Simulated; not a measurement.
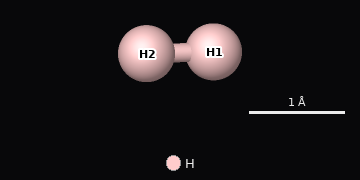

*The starting structure (ball-and-stick view, seen at a tilt; atoms are numbered from 1 in the order of the input).*

## Geometry relaxation, with input and output: H$_{2}$

H$_{2}$, computed with RKS PBE0-D4/def2-TZVP.

Figures and captions count atoms from 1; the log counts them from 0 in places.

**What the program printed**
```
Functional definition: PBE0
  name "PBE0"
  cite "Adamo & Barone, J. Chem. Phys. 110, 6158 (1999) doi:10.1063/1.478522"
  cite "Perdew, Burke & Ernzerhof, Phys. Rev. Lett. 77, 3865 (1996) doi:10.1103/PhysRevLett.77.3865"
  parent pbe
  parameter a = 0.25
  parameter kappa = 0.804
  parameter beta = 0.06672455060314922
  exchange = (1 - a)*pbe_x(kappa = kappa, mu = beta*pi^2/3) + a*exact_x
  correlation = pbe_c(beta = beta)
88 factors; their error is unknown
mean field evaluation 1: about -31.7052 eV, gradient 5.0e0 eV
mean field evaluation 2: about -31.7885 eV, gradient 7.3e-1 eV
mean field evaluation 4: about -31.7883 eV, gradient 5.9e-2 eV
mean field evaluation 8: about -31.7883 eV, gradient 1.7e-5 eV
mean field -31.78833163 eV, -1.1681996404 hartree, gradient 1.7e-5 eV, S^2 0.000000; 0 other end points of the search recorded, 0 dependent functions left out
the calculation of the forces begins
reference -31.78834752 eV, -1.1682002244 hartree; 1, 1 occupied and 11, 11 virtual orbitals, 88 factors
relax step   1: F+E_penalty+E_count = -31.78993968 eV  Δ(F+E_penalty+E_count) = +0.000e0 eV  max|allowed force component| = 1.429e-1 eV/Å  Δτ_max = 0.0000 Å  (15 SCF iters, accepted)
these checks for a lower state are left out or cut short: starts, cluster_reference, orbital_swaps, neighbouring_geometries, increment
88 factors; their error is unknown
mean field evaluation 16: about -31.7887 eV, gradient 8.2e-6 eV
mean field -31.78865263 eV, -1.1682114372 hartree, gradient 8.2e-6 eV, S^2 0.000000; 0 other end points of the search recorded, 0 dependent functions left out
the calculation of the forces begins
reference -31.78866850 eV, -1.1682120202 hartree; 1, 1 occupied and 11, 11 virtual orbitals, 88 factors
relax step   2: F+E_penalty+E_count = -31.79025920 eV  Δ(F+E_penalty+E_count) = -3.195e-4 eV  max|allowed force component| = 2.548e-3 eV/Å  Δτ_max = 0.0021 Å  (18 SCF iters, accepted)
88 factors; their error is unknown
mean field -31.78865263 eV, -1.1682114372 hartree, gradient 8.1e-6 eV, S^2 0.000000; 1 other end points of the search recorded, 0 dependent functions left out
the calculation of the forces begins
reference -31.78866850 eV, -1.1682120202 hartree; 1, 1 occupied and 11, 11 virtual orbitals, 88 factors
Total energy: -31.79027506 eV, -1.1682710603 hartree
Atom 0 at     0.925710     1.367036    -0.818565 Å, force     0.000837     0.000120     0.002548 eV/Å
Atom 1 at     1.158441     1.400279    -0.110375 Å, force    -0.000837    -0.000120    -0.002548 eV/Å
Dipole moment:     0.000000     0.000000     0.000000 e Å
```

**Trajectory as extended XYZ (Å, eV, eV/Å), 2 frames, from step=1 to step=2**
```
2
Properties=species:S:1:pos:R:3:forces:R:3 step=1 energy=-31.78994
H     0.9251    1.3669   -0.8205    0.0470   0.0067   0.1429
H     1.1591    1.4004   -0.1084   -0.0470  -0.0067  -0.1429
2
Properties=species:S:1:pos:R:3:forces:R:3 step=2 energy=-31.79026
H     0.9257    1.3670   -0.8186    0.0008   0.0001   0.0025
H     1.1584    1.4003   -0.1104   -0.0008  -0.0001  -0.0025
```

This output came from the following input.

**Input file**
```yaml
crystal:
  periodic: [false, false, false]
  atoms:
    - {symbol: H, position_ang: [0.925063, 1.366944, -0.820535]}
    - {symbol: H, position_ang: [1.159088, 1.400371, -0.108405]}
basis:
  gaussian: {orbitals: def2-TZVP}
hamiltonian: {xc: pbe0, dispersion: d4}
relax: {f_tol: 0.005, max_steps: 200}
```

Run as:
```bash
dft run in.yaml --threads 8 --pin off --events-out ev --progress --plain --max-ram 19148MiB
```

**Results in brief**

```json
{"quantity": "outcome", "value": "converged"}
{"quantity": "total energy", "value": "−31.7903 eV"}
{"quantity": "mean-field energy", "value": "−31.7887 eV"}
{"quantity": "dispersion energy", "value": "−0.0016 eV"}
{"quantity": "SCF solution under orbital rotations", "value": "stable"}
{"quantity": "largest force (length of the vector) at the end", "value": "0.003 eV/Å"}
{"quantity": "dipole moment", "value": "0.00 D"}
{"quantity": "hardware", "value": "8 threads of Intel Xeon, 31 GiB of memory available, shared host"}
{"quantity": "peak memory", "value": "0.51 GiB"}
```

Run time: the PBE0-D4/def2-TZVP relaxation behind this (2 atoms in its input) took 0.1 s of wall time on 8 threads of Intel Xeon Platinum 8488C. The machine was shared, and the program was a development build.
